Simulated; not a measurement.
# The vacancy V_O in SiO2 (P3_121) at charge 0

Wanted: the geometry of V_O at charge 0 in SiO2 (P3_121), and the states that it brings. We take a cell of 72 host atoms with 1 O taken out.

Calculated with an electronic-structure code; plane-wave PAW DFT, PBEsol; relaxation of all atoms of a supercell; PAW set soft_1.

## 1. Starting point

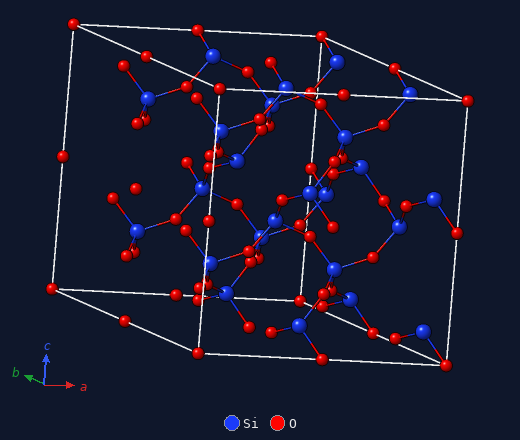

The starting structure, seen slightly off an axis (silicon blue, oxygen red). Bonds to atoms that aren't drawn are left out. Some periodic images of atoms are drawn too.

The cell holds 71 atoms: 24 Si and 47 O. Cell: a = 9.897 Å, b = 9.897 Å, c = 10.883 Å, α = 90.0°, β = 90.0°, γ = 120.0°. It derives from SiO2 (space group P3_121). Nearest the centre at fractional (0.294, 0.427, 0.559): Si10 at 1.62 Å, Si29 at 1.62 Å, O9 at 2.63 Å, O15 at 2.64 Å, O33 at 2.64 Å, O34 at 2.65 Å, O14 at 2.67 Å, O4 at 2.67 Å.

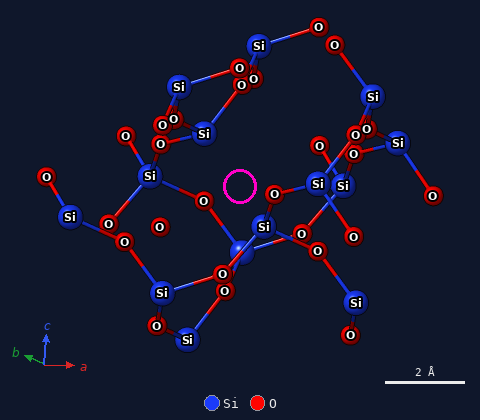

The atoms within 5 Å of the centre. A ring marks the centre wherever it is empty. Bonds to atoms that aren't drawn are left out.

Structure file:

```xyz
71
Lattice="9.8968 0.0000 0.0000 -4.9484 8.5709 0.0000 0.0000 0.0000 10.8826" Properties=species:S:1:pos:R:3 pbc="T T T"
Si    1.3106    2.2701    0.0000
Si   -1.1636    2.0154    3.6275
Si    2.3271    0.0000    1.8138
O     0.3011    1.7677    4.2735
O     0.7928    3.6623    0.6460
O    -1.0939    3.1409    2.4598
O     1.3803    1.1446    1.1678
O     3.2670    0.6231    2.9815
O     2.7753    2.5178    4.7953
Si    1.3106    2.2701    5.4413
Si   -1.1636    2.0154    9.0688
Si    2.3271    0.0000    7.2551
O     0.3011    1.7677    9.7148
O    -1.0939    3.1409    7.9011
O     1.3803    1.1446    6.6091
O     3.2670    0.6231    8.4228
O     2.7753    2.5178   10.2366
Si   -1.1636    6.5555    0.0000
Si   -3.6378    6.3008    3.6275
Si   -0.1471    4.2855    1.8138
O    -2.1731    6.0531    4.2735
O    -1.6814    7.9478    0.6460
O    -3.5681    7.4263    2.4598
O    -1.0939    5.4300    1.1678
O     0.7928    4.9086    2.9815
O     0.3011    6.8032    4.7953
Si   -1.1636    6.5555    5.4413
Si   -3.6378    6.3008    9.0688
Si   -0.1471    4.2855    7.2551
O    -2.1731    6.0531    9.7148
O    -1.6814    7.9478    6.0873
O    -3.5681    7.4263    7.9011
O    -1.0939    5.4300    6.6091
O     0.7928    4.9086    8.4228
O     0.3011    6.8032   10.2366
Si    6.2591    2.2701    0.0000
Si    3.7848    2.0154    3.6275
Si    7.2756    0.0000    1.8138
O     5.2495    1.7677    4.2735
O     5.7412    3.6623    0.6460
O     3.8545    3.1409    2.4598
O     6.3287    1.1446    1.1678
O     8.2155    0.6231    2.9815
O     7.7237    2.5178    4.7953
Si    6.2591    2.2701    5.4413
Si    3.7848    2.0154    9.0688
Si    7.2756    0.0000    7.2551
O     5.2495    1.7677    9.7148
O     5.7412    3.6623    6.0873
O     3.8545    3.1409    7.9011
O     6.3287    1.1446    6.6091
O     8.2155    0.6231    8.4228
O     7.7237    2.5178   10.2366
Si    3.7848    6.5555    0.0000
Si    1.3106    6.3008    3.6275
Si    4.8013    4.2855    1.8138
O     2.7753    6.0531    4.2735
O     3.2670    7.9478    0.6460
O     1.3803    7.4263    2.4598
O     3.8545    5.4300    1.1678
O     5.7412    4.9086    2.9815
O     5.2495    6.8032    4.7953
Si    3.7848    6.5555    5.4413
Si    1.3106    6.3008    9.0688
Si    4.8013    4.2855    7.2551
O     2.7753    6.0531    9.7148
O     3.2670    7.9478    6.0873
O     1.3803    7.4263    7.9011
O     3.8545    5.4300    6.6091
O     5.7412    4.9086    8.4228
O     5.2495    6.8032   10.2366
```

Screening for the image-charge correction: ε∞ = (2.49, 2.49, 2.52), ε0 = (4.63, 4.63, 4.85), computed on the host (DFPT, PBEsol).

The cell's shortest repeat is 9.9 Å.

## 2. Relaxing the atoms, PBEsol

Each atom starts 0.04 Å or so off its site in a random direction. Forces are taken at one point at (¼, ¼, ¼).

q0.relax/input.yaml reads:

```yaml
crystal:
  lattice:
    - [4.94841373, 0.0, 0.0]
    - [-2.47420687, 4.285452, 0.0]
    - [0.0, 0.0, 5.44132167]
  atoms:
    - { symbol: Si, position: [0.529715, 0.529715, 0.0] }
    - { symbol: Si, position: [0.0, 0.470285, 0.666667] }
    - { symbol: Si, position: [0.470285, 0.0, 0.333333] }
    - { symbol: O, position: [0.267082, 0.412487, 0.785389] }
    - { symbol: O, position: [0.587513, 0.854595, 0.118722] }
    - { symbol: O, position: [0.145405, 0.732918, 0.452055] }
    - { symbol: O, position: [0.412487, 0.267082, 0.214611] }
    - { symbol: O, position: [0.732918, 0.145405, 0.547945] }
    - { symbol: O, position: [0.854595, 0.587513, 0.881278] }
  supercell: [2, 2, 2]
  defects: [{ vacancy: 13 }]
basis:
  ecutwfc: 420
  xc_grid: 2
hamiltonian:
  xc: pbesol
  pseudopotentials: { kind: paw, paw: { folder: soft_1 }, xc_functional: pbe }
kpoints:
  mp_grid: { grid: [1, 1, 1], shift: [0.25, 0.25, 0.25] }
scf:
  occupations: { method: fixed }
  max_iter: 80
output:
  forces: true
  charged_corrections:
    epsilon: [2.49, 2.49, 2.52]
    static_epsilon: [4.63, 4.63, 4.85]
    defect_position: [0.293757, 0.427297, 0.559361]
relax:
  f_tol: 0.015
  max_steps: 60
  random_displacement: { amplitude: 0.04, seed: 1791 }
checkpoint:
  write: "../q0.relax.run"
  compress: false
  write_wavefunctions: true
  write_every: 100000
```

Started as:

```sh
$ dft run input.yaml --threads 32 --pin off --max-ram 84787MiB --backend cuda --events-out ev --progress --plain --runs-dir out --max-vram 78GiB
```

Numbers of over 12 decimals in the logs are rounded to 6 here.

Output:

```text
[... repeated set-up lines and file paths are left out, and long positions are rounded to six places ...]
Engine: dft, aarch64-unknown-linux-gnu
Pseudopotentials: kind: paw
Pseudopotential: Si, paw, valence charge 4, recommended cutoff 420 eV (normal), soft_1/Si.paw
Pseudopotential: O, paw, valence charge 6, recommended cutoff 420 eV (normal), soft_1/O.paw
Functional definition: PBEsol
  exchange = pbesol_x
  correlation = pbesol_c
[...]
Crystal: 71 atoms, lattice volume = 923.118 Å³
Basis set: ecut = 420 eV, 18049 PW (Γ), exchange–correlation on 144×144×150 points (8 copies of the dense FFT grid, shifted against one another)
Bands: 260, of which v1, the nominal top of the filled ones, is band 189 counted from 1 (188 counted from 0)
Symmetry: 1 space group operations
k-points: 1
Non-local potential: Si, projectors of the file, l = 0: 2, l = 1: 2, l = 2: 1
Non-local potential: O, projectors of the file, l = 0: 2, l = 1: 2, l = 2: 1
PAW form: soft (Blöchl's): semilocal exchange-correlation on the pseudo side does not see the compensation charge
PAW frozen core: Si, regenerated for the run's functional, and the local potential with it (the file was generated under x = pbe(κ = 0.804, μ = 0.219515), c = pbe(β = 0.066725))
PAW frozen core: O, regenerated for the run's functional, and the local potential with it (the file was generated under x = pbe(κ = 0.804, μ = 0.219515), c = pbe(β = 0.066725))
PAW one-centre angular grid: Si, 110 points (default); XC on 64 Gauss nodes
PAW one-centre angular grid: O, 110 points (default); XC on 64 Gauss nodes
Initial density: superposition of atomic densities (chi_scale 0.1, normalization cell, long waves kept (reshape's long-wave potential 0.19 eV rms))
Initial wavefunctions: pseudopotential atomic-orbital guess
[...]
Functional: x = pbesol(κ = 0.804, μ = 0.123457), c = pbesol(β = 0.046)
SCF iter   1: F=—  HF=-41386.164159 eV  |Δ(HF+E_count)|=         —  Δρ=1.21e-1  dr2=1.22e2  Hψ=854
preconditioner: auto → Resta (q_TF=auto, 2.351 Å⁻¹)  ε∞=2.8  [insulator: Δε(μ)=3.634 eV  Ē_g=17.729 eV  n_scr=212 (ndim 8)  ℏωp=23.8 eV  f_vac=0.006  ε∞_Penn≈2.8]
SCF iter   2: F=—  HF=-41353.180608 eV  |Δ(HF+E_count)|=    3.30e1  Δρ=4.24e-2  dr2=7.09e0  Hψ=609
[...]
SCF iter   9: F=-41352.263847 eV  HF=-41352.263845 eV  |Δ(HF+E_count)|=   6.96e-6  Δρ=8.36e-6  dr2=5.71e-7  Hψ=1020
SCF 1 converged in 9 iterations: F = -41352.263847 eV  dr2 = 5.71e-7
  greatest PAW one-centre occupation: 0.864 electrons in one spin orbital (limit 2), on the O atom at site 33 (counted from 0), in its partial waves of l = 0
relax step   1: F+E_penalty+E_count = -41352.26384674 eV  Δ(F+E_penalty+E_count) = +0.000e0 eV  max|allowed force component| = 3.836e0 eV/Å  Δτ_max = 0.0000 Å  (9 SCF iters, dr2 threshold 5.63e-6 eV, accepted)
[... the SCF cycles and remarks between the steps are left out from here to the last step ...]
relax step   2: F+E_penalty+E_count = -41354.12757628 eV  Δ(F+E_penalty+E_count) = -1.864e0 eV  max|allowed force component| = 2.387e0 eV/Å  Δτ_max = 0.1974 Å  (6 SCF iters, dr2 threshold 1.00e-4 eV, accepted)
relax step   3: F+E_penalty+E_count = -41355.11446805 eV  Δ(F+E_penalty+E_count) = -9.869e-1 eV  max|allowed force component| = 1.071e0 eV/Å  Δτ_max = 0.1972 Å  (6 SCF iters, dr2 threshold 1.00e-4 eV, accepted)
relax step   4: F+E_penalty+E_count = -41355.35554264 eV  Δ(F+E_penalty+E_count) = -2.411e-1 eV  max|allowed force component| = 3.404e-1 eV/Å  Δτ_max = 0.2000 Å  (6 SCF iters, dr2 threshold 1.00e-4 eV, accepted)
relax step   5: F+E_penalty+E_count = -41355.39793432 eV  Δ(F+E_penalty+E_count) = -4.239e-2 eV  max|allowed force component| = 1.018e-1 eV/Å  Δτ_max = 0.1188 Å  (6 SCF iters, dr2 threshold 1.17e-5 eV, accepted)
relax step   6: F+E_penalty+E_count = -41355.40386996 eV  Δ(F+E_penalty+E_count) = -5.936e-3 eV  max|allowed force component| = 1.359e-1 eV/Å  Δτ_max = 0.0306 Å  (7 SCF iters, dr2 threshold 9.28e-7 eV, accepted)
relax step   7: F+E_penalty+E_count = -41355.40475375 eV  Δ(F+E_penalty+E_count) = -8.838e-4 eV  max|allowed force component| = 1.552e-2 eV/Å  Δτ_max = 0.0074 Å  (5 SCF iters, dr2 threshold 1.65e-6 eV, accepted)
[...]
SCF iter   1: F=—  HF=-41355.403796 eV  |Δ(HF+E_count)|=         —  Δρ=1.75e-4  dr2=1.91e-4  Hψ=517
[...]
SCF iter   2: F=—  HF=-41355.403737 eV  |Δ(HF+E_count)|=   5.93e-5  Δρ=9.52e-5  dr2=5.79e-5  Hψ=410
SCF iter   3: F=—  HF=-41355.404807 eV  |Δ(HF+E_count)|=   1.07e-3  Δρ=2.63e-5  dr2=4.08e-6  Hψ=353
SCF iter   4: F=—  HF=-41355.404806 eV  |Δ(HF+E_count)|=   9.28e-7  Δρ=8.18e-6  dr2=3.17e-7  Hψ=374
SCF iter   5: F=-41355.404806 eV  HF=-41355.404806 eV  |Δ(HF+E_count)|=   1.02e-7  Δρ=2.14e-6  dr2=4.08e-8  Hψ=797
SCF 8 converged in 5 iterations: F = -41355.404806 eV  dr2 = 4.08e-8
relax step   8: F+E_penalty+E_count = -41355.40480589 eV  Δ(F+E_penalty+E_count) = -5.214e-5 eV  max|allowed force component| = 2.000e-3 eV/Å  Δτ_max = 0.0023 Å  (5 SCF iters, accepted)
[...]
NSCF: frozen V_eff on 1 k-points
the band table was solved once a step of the walk had ended and its energy, with any forces and stress, was formed, with the checks that follow a solve (1830 applications of the Hamiltonian). They found nothing against the state; [...]
SCF converged after 5 iterations
Free energy (F): -41355.404806 eV
Harris-Foulkes:  -41355.404806 eV  (|F-HF|=7.55e-9)
Internal energy: -41355.404806 eV  (E = F + TS)
E sigma→0 (E₀):  -41355.404806 eV
Fermi energy:    2.637937 eV
--- Per-component energies (eV) ---
  E_band       = -1722.158266
  E_kinetic    = 9115.396835
  E_local      = -23314.927334  (includes V_loc(G=0)·N_el)
  E_nonlocal   = 3006.734434
  E_hartree    = 8525.508583
  E_xc         = -4686.333145
  E_vxc        = -5439.111601  (∫ρ·V_xc dr)
  E_paw        = -19376.875414  (= ΣΔE_a)
  E_vpaw       = -2141.309600  (= ΣTr[D̂ρ^β])
  E_aug_tail   = 0.039243  (compensation charges beyond the density's cutoff)
  E_ewald      = -14627.363996
  E_core_change = 2.415989  (= ΣΔE_core)
  E_smearing   = -0.000000  (= −TS)
  E_closure    = 0.000000  (closes the sum)
  Σ components = -41355.404806   (vs F -41355.404806, Δ=0.00e0)
--- Forces (eV/Å), atoms counted from 1 ---
  atom   1  Si    -0.00035150    -0.00008034     0.00059053
  atom   2  Si    -0.00023087    -0.00016217     0.00079968
  [... 1 atom left out ...]
  atom   4  O     -0.00095771    -0.00030892    -0.00013596
  [... 2 atoms left out ...]
  [... 65 more lines of this table ...]
  max |Σ_I F_I| component: 2.53e-5 eV/Å
--- Band table (eV) ---
  k-point 0: bands = ["-16.8932", "-16.7441", "-16.7335", "-16.6743", "-16.5854", "-16.5456", "-16.4703", "-16.4193", "-16.2926", [... rest cut ...]
--- Relaxed structure (8 steps of the walk, 8 accepted, 0 SCFs on fresh bases) ---
  F+E_penalty+E_count = -41355.40480589 eV   max|allowed force component| = 2.000e-3 eV/Å
  atoms:
    - { symbol: Si, position: [0.261903, 0.260265, 0.000174] }
    - { symbol: Si, position: [-0.002907, 0.239244, 0.337009] }
    [... 1 atom left out ...]
    - { symbol: O, position: [0.127235, 0.221447, 0.413151] }
    [... 2 atoms left out ...]
  [... 65 more lines of this table ...]
```

Run time: 4.1 s. Hardware: 1 × NVIDIA GB200 with 32 threads of Arm Neoverse V2, shared host; peak memory 1.4 GiB.

Relaxation path:

| step | energy less that of the first step (eV) | largest force component (eV/Å) |
| --- | --- | --- |
| 1 | 0.0000 | 3.8357 |
| 2 | -1.8637 | 2.3873 |
| 3 | -2.8506 | 1.0712 |
| 4 | -3.0917 | 0.3404 |
| 5 | -3.1341 | 0.1018 |
| 6 | -3.1400 | 0.1359 |
| 7 | -3.1409 | 0.0155 |
| 8 | -3.1410 | 0.0020 |

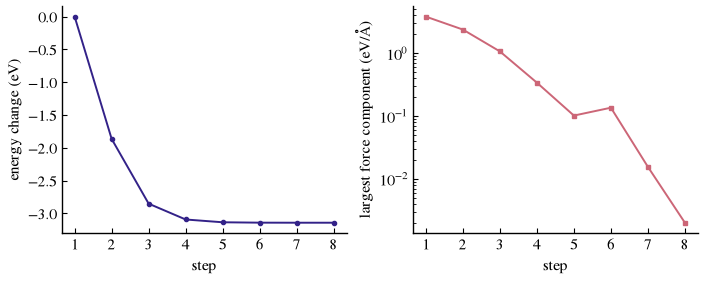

Energy and largest force along the relaxation.

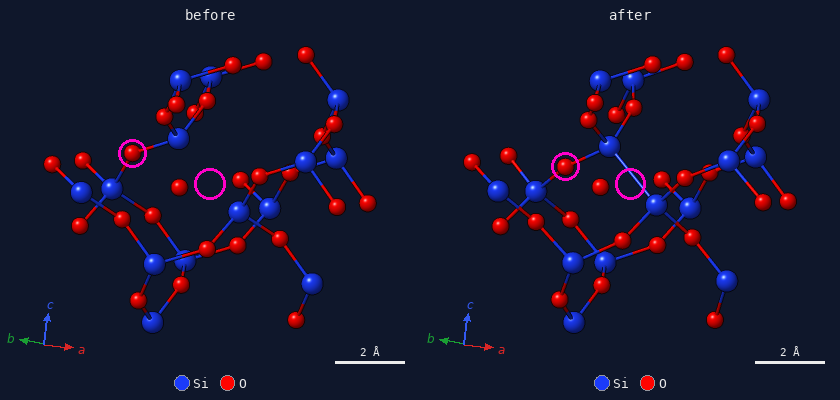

Before and after: the atoms that start within 5 Å of the centre. O33, which moves most, is ringed if it is among them. A ring with no atom in it marks the empty centre. Bonds to atoms that aren't drawn are left out.

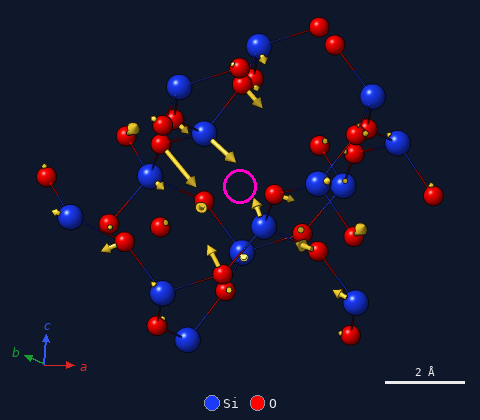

Displacements in the relaxation from the typed sites near the centre, exaggerated, the mean shift taken out; the longest in the cell stands for 0.56 Å. A ring marks the centre wherever it is empty. Bonds to atoms that aren't drawn are left out.

The atoms that moved most (Å, from the sites as typed, ahead of the random displacement, the mean shift of all atoms taken out):

| atom | dx | dy | dz | length |
| --- | --- | --- | --- | --- |
| O33 | 0.344 | -0.292 | -0.335 | 0.563 |
| Si29 | 0.268 | -0.263 | -0.178 | 0.416 |
| O31 | 0.055 | -0.250 | 0.171 | 0.308 |
| O4 | -0.138 | 0.133 | 0.223 | 0.295 |
| O9 | -0.174 | 0.224 | 0.002 | 0.283 |
| O34 | 0.178 | -0.113 | -0.170 | 0.271 |
| O39 | -0.215 | 0.020 | 0.134 | 0.254 |
| Si10 | -0.080 | 0.130 | 0.190 | 0.244 |

The largest force component ends at 0.0020 eV/Å, within the tolerance of 0.015 eV/Å. The energy fell by 3.14 eV, counted from the randomly displaced start.

Neighbours of the ideal centre at the end:

| atom | distance (Å) |
| --- | --- |
| Si29 | 1.248 |
| Si10 | 1.414 |
| O33 | 2.140 |
| O9 | 2.407 |
| O34 | 2.449 |
| O4 | 2.458 |
| O14 | 2.554 |
| O15 | 2.707 |

Among the atoms that came to bonding distance: Si10–Si29 2.44 Å (from 3.08).

## 3. A series in k-points

q0.kg/input.yaml reads:

```yaml
crystal:
  checkpoint: "../q0.relax.run"
  host: checkpoint
basis:
  ecutwfc: 420
  xc_grid: 2
hamiltonian:
  xc: pbesol
  pseudopotentials: { kind: paw, paw: { folder: soft_1 }, xc_functional: pbe }
kpoints:
  mp_grid: { grid: [1, 1, 1] }
scf:
  occupations: { method: fixed }
  max_iter: 80
output:
  forces: true
  charged_corrections:
    epsilon: [2.49, 2.49, 2.52]
    static_epsilon: [4.63, 4.63, 4.85]
    defect_position: [0.293757, 0.427297, 0.559361]
  eigenvalues: true
checkpoint:
  read: "../q0.relax.run"
  write: "../q0.kg.run"
  compress: false
  write_wavefunctions: false
  write_every: 100000
```

Single points on the same structure, on 1 × NVIDIA GB200 with 32 threads of Arm Neoverse V2, shared host:

| setting | threads | energy less the last (eV) | largest force (eV/Å) | SCF cycles | time | peak memory (GiB) |
| --- | --- | --- | --- | --- | --- | --- |
| 1x1x1 Gamma-centred | 32 | 0.0000 | 0.043 | 6 | 1.3 s | 0.93 |
| 1x1x1 shifted 0.25 0.25 0.25 | 32 | -0.0099 | 0.002 | 2 | 1.1 s | 1.3 |
| 2x2x2 Gamma-centred | 32 | 0.0013 | 0.009 | 4 | 2.5 s | 1.1 |
| 2x2x2 shifted 0.5 0.5 0.5 | 32 | 0.0004 | 0.009 | 4 | 1.5 s | 1.2 |
| 3x3x3 Gamma-centred | 32 | -0.0001 | 0.009 | 4 | 3.1 s | 1.2 |
| 4x4x4 shifted 0.5 0.5 0.5 | 32 | 0.0000 | 0.009 | 4 | 5.7 s | 1.5 |

## 4. Outcome

| Quantity | Value |
| --- | --- |
| charge | 0 |
| total moment | none, the run has no spin polarisation |
| energy gained in the first finished relaxation of this state as set up | 3.14 eV, from the randomly displaced start |
| largest displacement from the ideal sites | 0.56 Å |
| atoms nearest to the centre | Si 1.25, Si 1.41, O 2.14, O 2.41, O 2.45, O 2.46 Å |

In words: At charge 0 the cell relaxes by 3.14 eV from its start (a figure that depends in part on that start) in its first finished relaxation; after the last one (PBEsol) atoms stand up to 0.56 Å from the ideal sites. The energy fell by 3.141 eV from the randomly displaced start; against the sites as typed, O33 ends farthest off, by 0.56 Å, once the mean shift is taken out. The character of the states at the filling edge was not obtained, because no run with that analysis finished for this charge. Limits: one k-point off the zone centre stands for the whole zone; PBEsol makes the gap too small and tends to spread out bound carriers.

[Logs are printed without paths, hosts, clocks, repeated set-up lines and the standing remarks that a program may print on its own settings, such as how far it seeks lower states.]

[Hosts, paths, dates, database ids (printed as entryN), source tags and the programs' standing remarks are cut or masked in the printed files.]

[A defect's name tells the site on which it was built; relaxed atoms can leave that site.]

[For some hosts the program warned that the k-mesh of the response run may be too coarse for force constants and the static dielectric constant; such warnings are not shown here.]
